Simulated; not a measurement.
The site moment computed for GdAl, space group Cmcm.

Method: LDA with U = 4.8 eV on Gd f; plane-wave spin-polarised DFT, collinear, default PAW files, self-consistent single point. Settings: cutoff 420 eV, 3×6×6 k-mesh, Fermi-Dirac occupations, smearing width 0.1 eV, search for lower states off, initial order antiferro q=(1/2,1/2,0) +--+-++-, supercell matrix ([2, 0, 0], [1, 1, 0], [0, 0, 1]), start orbitals atoms, PAW set soft 2, starting moments on Gd, summing to 0 μB. The program's warnings: filled band counts differ across k points. Functional: LDA with U = 4.8 eV on Gd f. The state is antiferromagnetic and need not be the lowest. The cell is a computed entry of a database, at its computed volume; whether it is the phase that this substance takes at low temperature was not checked, so the results belong to this structure alone. The program's own search for lower states was off in the run that this rests on. The 4f shell is half filled, so it carries no orbital moment to first order.

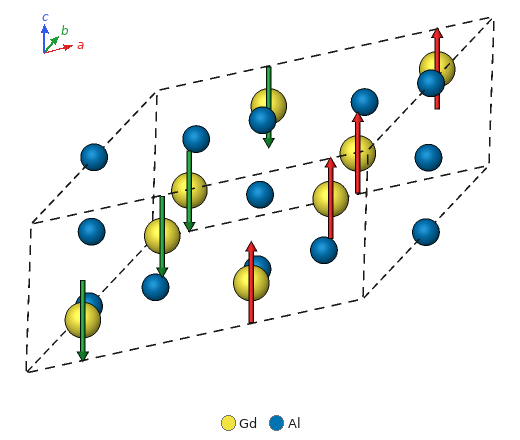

Site moment as arrows, the longest 7.21 μB. Up and down stand for the sign. Arrows give size and sign along the axis of quantisation, drawn up and down the page. The two directions have two colours. Some periodic images of atoms are drawn too.

**Question.** What does this show?

By Hund's rule a half-filled 4f shell holds seven parallel spins, so Gd carries about 7 μB. Opposed moments of equal size cancel, so the cell has no net moment. Symmetry leaves 3 kinds of site among the 16 atoms, and equivalent atoms carry values of equal size. Of the site moment by atom, the largest in size is 7.21 μB, on Gd1.

Site moment by atom:

| atom | site moment (μB) |
| --- | --- |
| Gd1 | 7.21 |
| Gd2 | -7.21 |
| Gd3 | -7.21 |
| Gd4 | 7.21 |
| Gd5 | -7.21 |
| Gd6 | 7.21 |
| Gd7 | 7.21 |
| Gd8 | -7.21 |
| Al9 | 0.00 |
| Al10 | 0.00 |
| Al11 | 0.00 |
| Al12 | 0.00 |
| Al13 | -0.02 |
| Al14 | 0.02 |
| Al15 | 0.02 |
| Al16 | -0.02 |

The run (SCF, LDA+U, spin-polarised, GdAl, 16 atoms, k-mesh 3×6×6, cutoff 420 eV) took 82 s on 4 threads of Arm Neoverse V1, shared host.

[Hosts, paths, dates, database ids (printed as entryN), source tags and the programs' standing remarks are cut or masked in the printed files.]

[Where a cell is said to come from a database of computed structures, the database is the Materials Project.]
